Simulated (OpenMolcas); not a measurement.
# Multiconfigurational calculation for Fe⁴⁺

Fe⁴⁺, among 6 point charges of −2 e at 1.93 Å, octahedron (Oh), whose field is part of the energies. Computed at this level: state-averaged SS-CASPT2, IPEA shift 0.25, imaginary shift 0.1 hartree, closed shells 3s 3p correlated, active space 4 electrons in the shell 3d, basis ANO-RCC-VTZP, DKH2 scalar Hamiltonian, spin-orbit coupling by RASSI with atomic mean-field integrals (OpenMolcas).

**Results in brief**

| quantity | value |
| --- | --- |
| outcome | converged; degenerate states are split by up to 256 cm⁻¹ |
| energy of the lowest spin-free term | −1281.00268 hartree |
| energy of the lowest spin-orbit level | −1281.00380 hartree |
| CASPT2 correlation energy | −0.3328 hartree |
| largest spread among components of a term | 255.8 cm⁻¹ |
| lowest reference weight | 0.951 |
| hardware | 1 thread of Arm Neoverse V1, 24 GiB of memory available, shared host |
| wall time | 13 s |

**Remarks**

The components of ¹T1, which symmetry makes degenerate, are split by 256 cm⁻¹ in CASPT2, and those of 15 more by over 50 cm⁻¹. This is an artefact; the levels of such states rest on averages and are uncertain by about as much. Limits: orbital doublet at a regular site, Jahn-Teller distortion not allowed for; point charges lack covalency, field too small at true ligand charges; small active space favours high spin, ground spin may be wrong.

**Input file**
```
&GATEWAY
Coord
1

Fe 0.0 0.0 0.0
Basis=ANO-RCC-VTZP
Group=XYZ
NoMove
AngMom=0.0 0.0 0.0
AMFI
XField
3 Angstrom 0
1.930000 0.000000 0.000000 -2.000000
0.000000 1.930000 0.000000 -2.000000
0.000000 0.000000 1.930000 -2.000000
&SEWARD
&RASSCF
FileOrb=start.orb
Symmetry=1
Spin=5
nActEl=4 0 0
Inactive=3 6
Ras2=5 0
CIRoot=5 5 1
SDav=5
CIMx=300
Iter=120 100
PrWF=0.3
OrbListing=Nothing
MaxOrb=0
>>> COPY $Project.JobIph JOB001
&RASSCF
FileOrb=start.orb
Symmetry=1
Spin=3
nActEl=4 0 0
Inactive=3 6
Ras2=5 0
CIRoot=45 45 1
SDav=45
CIMx=300
Iter=120 100
PrWF=0.3
OrbListing=Nothing
MaxOrb=0
>>> COPY $Project.JobIph JOB002
&RASSCF
FileOrb=start.orb
Symmetry=1
Spin=1
nActEl=4 0 0
Inactive=3 6
Ras2=5 0
CIRoot=50 50 1
SDav=50
CIMx=300
Iter=120 100
PrWF=0.3
OrbListing=Nothing
MaxOrb=0
>>> COPY $Project.JobIph JOB003
&RASSI
NrOfJobIphs=3 5 45 50
1 2 3 4 5
1 2 3 4 5 6 7 8 9 10 11 12 13 14 15 16 17 18 19 20 21 22 23 24 25 26 27
28 29 30 31 32 33 34 35 36 37 38 39 40 41 42 43 44 45
1 2 3 4 5 6 7 8 9 10 11 12 13 14 15 16 17 18 19 20 21 22 23 24 25 26 27
28 29 30 31 32 33 34 35 36 37 38 39 40 41 42 43 44 45 46 47 48 49 50
IphNames
JOB001
JOB002
JOB003
EJob
SpinOrbit
DIPRint=1.0
SOCoupling=1000.0
Subsets=2
Property=9
'ANGMOM' 1 'ANGMOM' 2 'ANGMOM' 3 'MLTPL  1' 1 'MLTPL  1' 2 'MLTPL  1' 3
'AMFI' 1 'AMFI' 2 'AMFI' 3
SOProperty=3
'ANGMOM' 1 'ANGMOM' 2 'ANGMOM' 3
>>> COPY JOB001 $Project.JobIph
&CASPT2
Multistate=5 1 2 3 4 5
NoMult
Frozen=2 3
IPEA=0.25
Imaginary=0.1
MaxIter=60
WThr=0.0 0.3 0.05
PrWF=0.5
NoMix
>>> COPY JOB002 $Project.JobIph
&CASPT2
Multistate=45 1 2 3 4 5 6 7 8 9 10 11 12 13 14 15 16 17 18 19 20 21 22
23 24 25 26 27 28 29 30 31 32 33 34 35 36 37 38 39 40 41 42 43 44 45
NoMult
Frozen=2 3
IPEA=0.25
Imaginary=0.1
MaxIter=60
WThr=0.0 0.3 0.05
PrWF=0.5
NoMix
>>> COPY JOB003 $Project.JobIph
&CASPT2
Multistate=50 1 2 3 4 5 6 7 8 9 10 11 12 13 14 15 16 17 18 19 20 21 22
23 24 25 26 27 28 29 30 31 32 33 34 35 36 37 38 39 40 41 42 43 44 45 46
47 48 49 50
NoMult
Frozen=2 3
IPEA=0.25
Imaginary=0.1
MaxIter=60
WThr=0.0 0.3 0.05
PrWF=0.5
NoMix
```

The file start.orb holds starting orbitals from an earlier step. A driver script formed the levels outside the program, from RASSI's spin-orbit matrix and the CASPT2 energies (for multi-state variants, the effective Hamiltonian), averaged over the components of each term or state. The log and the time are those of the CASPT2 step.

Command:
```bash
OMP_NUM_THREADS=1 MOLCAS_MEM=1689 MOLCAS_PROJECT=a pymolcas a.inp > a.log  # once for each step of the input, in one work folder
```

**The program's output (extracts)**
```
--- CASPT2 ---
Orbital specifications:
      -----------------------

      Symmetry species                           1   2
                                                ag  au
      Frozen orbitals                            2   3
      Inactive orbitals                          1   3
      Active orbitals                            5   0
      Secondary orbitals                        22  23
      Deleted orbitals                           0   0
      Number of basis functions                 30  29
Type of calculation                        SS-CASPT2
      Fock operator                              state-specific
      IPEA shift                                 0.25
      Real shift                                 0.00
      Imaginary shift                            0.10
      The input orbitals will be transformed to quasi-canonical
Reference energy:       -1280.6698924652
      E2 (Non-variational):      -0.3327010842
      Shift correction:          -0.0000500513
      E2 (Variational):          -0.3327511356
      Total energy:           -1281.0026436008
      Residual norm:              0.0000001383
      Reference weight:           0.96399
      Contributions to the CASPT2 correlation energy
      Active & Virtual Only:         -0.0411158716
      One Inactive Excited:          -0.1699371315
      Two Inactive Excited:          -0.1216480811
Reference energy:       -1280.6698924652
      E2 (Non-variational):      -0.3327657623
      Shift correction:          -0.0000501305
      E2 (Variational):          -0.3328158929
      Total energy:           -1281.0027083581
      Residual norm:              0.0000001220
      Reference weight:           0.96396
      Contributions to the CASPT2 correlation energy
      Active & Virtual Only:         -0.0411156863
      One Inactive Excited:          -0.1700043384
      Two Inactive Excited:          -0.1216457377
::    CASPT2 Root  1     Total energy:  -1281.00264360
::    CASPT2 Root  2     Total energy:  -1281.00270836
::    CASPT2 Root  3     Total energy:  -1280.99153106
::    CASPT2 Root  4     Total energy:  -1280.99152157
::    CASPT2 Root  5     Total energy:  -1280.99086697
--- CASPT2 ---
Orbital specifications:
      -----------------------

      Symmetry species                           1   2
                                                ag  au
      Frozen orbitals                            2   3
      Inactive orbitals                          1   3
      Active orbitals                            5   0
      Secondary orbitals                        22  23
      Deleted orbitals                           0   0
      Number of basis functions                 30  29
Type of calculation                        SS-CASPT2
      Fock operator                              state-specific
      IPEA shift                                 0.25
      Real shift                                 0.00
      Imaginary shift                            0.10
      The input orbitals will be transformed to quasi-canonical
Reference energy:       -1280.5519161114
      E2 (Non-variational):      -0.3384335867
      Shift correction:          -0.0000524669
      E2 (Variational):          -0.3384860536
      Total energy:           -1280.8904021650
      Residual norm:              0.0000000238
      Reference weight:           0.96330
      Contributions to the CASPT2 correlation energy
      Active & Virtual Only:         -0.0446091858
      One Inactive Excited:          -0.1760895074
      Two Inactive Excited:          -0.1177348935
Reference energy:       -1280.5519161114
      E2 (Non-variational):      -0.3384204708
      Shift correction:          -0.0000526045
      E2 (Variational):          -0.3384730753
      Total energy:           -1280.8903891867
      Residual norm:              0.0000007117
      Reference weight:           0.96330
      Contributions to the CASPT2 correlation energy
      Active & Virtual Only:         -0.0446201705
      One Inactive Excited:          -0.1760690071
      Two Inactive Excited:          -0.1177312932
::    CASPT2 Root  1     Total energy:  -1280.89040216
::    CASPT2 Root  2     Total energy:  -1280.89038919
::    CASPT2 Root  3     Total energy:  -1280.89039041
::    CASPT2 Root  4     Total energy:  -1280.88735283
::    CASPT2 Root  5     Total energy:  -1280.88741843
::    CASPT2 Root  6     Total energy:  -1280.88326495
::    CASPT2 Root  7     Total energy:  -1280.88302553
::    CASPT2 Root  8     Total energy:  -1280.88327010
::    CASPT2 Root  9     Total energy:  -1280.88474273
::    CASPT2 Root 10     Total energy:  -1280.88478094
::    CASPT2 Root 11     Total energy:  -1280.88478791
::    CASPT2 Root 12     Total energy:  -1280.87681536
::    CASPT2 Root 13     Total energy:  -1280.87659384
::    CASPT2 Root 14     Total energy:  -1280.87681461
::    CASPT2 Root 15     Total energy:  -1280.87857614
::    CASPT2 Root 16     Total energy:  -1280.87186614
::    CASPT2 Root 17     Total energy:  -1280.87179329
::    CASPT2 Root 18     Total energy:  -1280.87156609
::    CASPT2 Root 19     Total energy:  -1280.86698017
::    CASPT2 Root 20     Total energy:  -1280.85926170
::    CASPT2 Root 21     Total energy:  -1280.85897438
::    CASPT2 Root 22     Total energy:  -1280.85936400
::    CASPT2 Root 23     Total energy:  -1280.86019172
::    CASPT2 Root 24     Total energy:  -1280.86024778
::    CASPT2 Root 25     Total energy:  -1280.85953835
::    CASPT2 Root 26     Total energy:  -1280.85954444
::    CASPT2 Root 27     Total energy:  -1280.85986529
::    CASPT2 Root 28     Total energy:  -1280.85067192
::    CASPT2 Root 29     Total energy:  -1280.85071982
::    CASPT2 Root 30     Total energy:  -1280.85073773
--- CASPT2 ---
Orbital specifications:
      -----------------------

      Symmetry species                           1   2
                                                ag  au
      Frozen orbitals                            2   3
      Inactive orbitals                          1   3
      Active orbitals                            5   0
      Secondary orbitals                        22  23
      Deleted orbitals                           0   0
      Number of basis functions                 30  29
Type of calculation                        SS-CASPT2
      Fock operator                              state-specific
      IPEA shift                                 0.25
      Real shift                                 0.00
      Imaginary shift                            0.10
      The input orbitals will be transformed to quasi-canonical
Reference energy:       -1280.4918435937
      E2 (Non-variational):      -0.3429992327
      Shift correction:          -0.0000535531
      E2 (Variational):          -0.3430527859
      Total energy:           -1280.8348963796
      Residual norm:              0.0000005991
      Reference weight:           0.96261
      Contributions to the CASPT2 correlation energy
      Active & Virtual Only:         -0.0452957734
      One Inactive Excited:          -0.1837159032
      Two Inactive Excited:          -0.1139875561
Reference energy:       -1280.4918435937
      E2 (Non-variational):      -0.3425803488
      Shift correction:          -0.0000532378
      E2 (Variational):          -0.3426335866
      Total energy:           -1280.8344771803
      Residual norm:              0.0000009909
      Reference weight:           0.96272
      Contributions to the CASPT2 correlation energy
      Active & Virtual Only:         -0.0451491869
      One Inactive Excited:          -0.1835409637
      Two Inactive Excited:          -0.1138901982
::    CASPT2 Root  1     Total energy:  -1280.83489638
::    CASPT2 Root  2     Total energy:  -1280.83447718
::    CASPT2 Root  3     Total energy:  -1280.83512916
::    CASPT2 Root  4     Total energy:  -1280.83414957
::    CASPT2 Root  5     Total energy:  -1280.83417156
::    CASPT2 Root  6     Total energy:  -1280.83123704
::    CASPT2 Root  7     Total energy:  -1280.83336368
::    CASPT2 Root  8     Total energy:  -1280.83308540
::    CASPT2 Root  9     Total energy:  -1280.83307605
::    CASPT2 Root 10     Total energy:  -1280.83094588
::    CASPT2 Root 11     Total energy:  -1280.82849001
::    CASPT2 Root 12     Total energy:  -1280.82851058
::    CASPT2 Root 13     Total energy:  -1280.82965536
::    CASPT2 Root 14     Total energy:  -1280.82059175
::    CASPT2 Root 15     Total energy:  -1280.82054171
::    CASPT2 Root 16     Total energy:  -1280.81993651
::    CASPT2 Root 17     Total energy:  -1280.82105160
::    CASPT2 Root 18     Total energy:  -1280.82123121
::    CASPT2 Root 19     Total energy:  -1280.80750684
::    CASPT2 Root 20     Total energy:  -1280.80806022
::    CASPT2 Root 21     Total energy:  -1280.80799492
::    CASPT2 Root 22     Total energy:  -1280.80933815
::    CASPT2 Root 23     Total energy:  -1280.79919299
::    CASPT2 Root 24     Total energy:  -1280.79073242
::    CASPT2 Root 25     Total energy:  -1280.79017177
::    CASPT2 Root 26     Total energy:  -1280.77566951
::    CASPT2 Root 27     Total energy:  -1280.77564005
::    CASPT2 Root 28     Total energy:  -1280.77560478
::    CASPT2 Root 29     Total energy:  -1280.75415630
::    CASPT2 Root 30     Total energy:  -1280.75415862
```

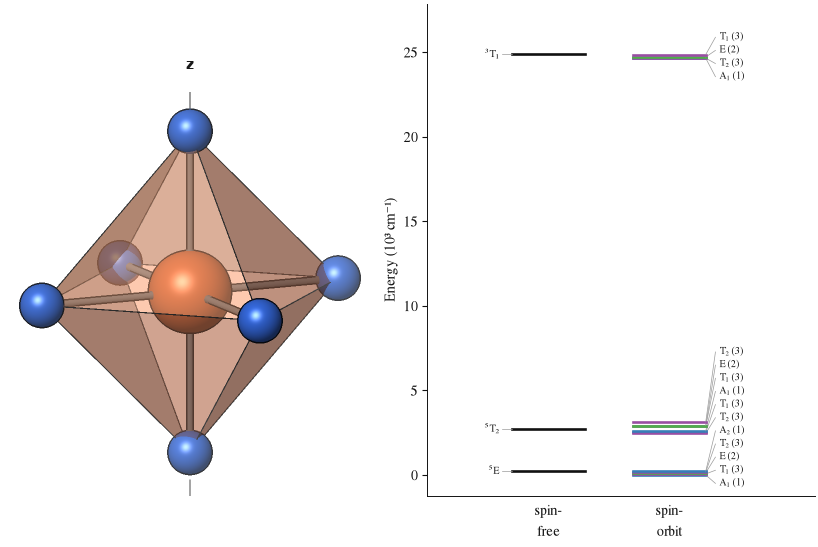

Figure 1. Fe⁴⁺ (3d⁴) among 6 point charges of −2 e at 1.93 Å, arranged as: octahedron (Oh), with its levels. Labels give the representation in O, Td, D4 or D3 as the site allows (double group for half-integer spin) where it could be assigned and, in brackets, the degeneracy; spin-free states, where drawn, share the zero of the spin-orbit levels. The ground level is A₁, non-degenerate, 100 % from states of spin multiplicity 5. The next level lies at 63 cm⁻¹ (T₁). The lowest spin-free state is ⁵E, from the free-ion D term; of the same spin there follows at 2,500 cm⁻¹ (⁵T₂) above it.
